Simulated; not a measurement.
# TiBr₃: which moments are parallel?

TiBr₃, triclinic, space group P1̄ (No. 2). Collinear spins, PBEsol+U. Arrows show the moments; their direction in space is only a way to draw them. Other atoms are drawn small. Thin lines mark a cell that repeats in the calculation.

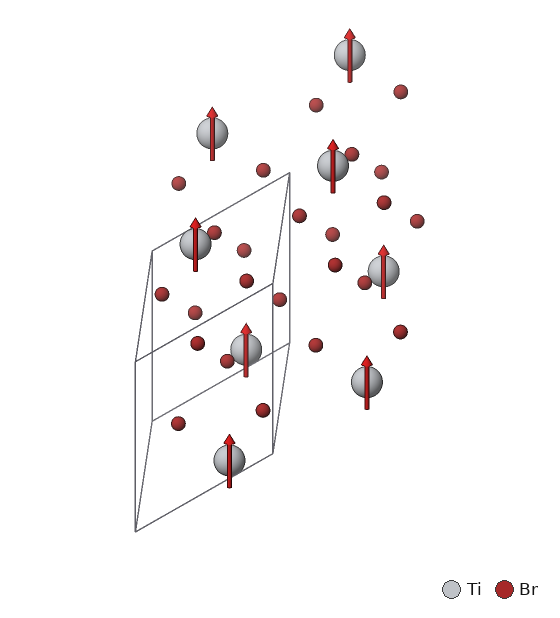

The Ti atoms carry 0.89 μB each, as the program attributes them to the atoms. All Ti moments point the same way: the order is ferromagnetic. Whether this order is the lowest in energy takes runs of other orders to tell.

Measured cost: 3.6 min on 4 threads of Intel Xeon Platinum 8559C (Emerald Rapids), shared host (SCF, PBEsol+U, spin-polarised, TiBr3, 8 atoms, k-mesh 6×6×6, cutoff 420 eV).
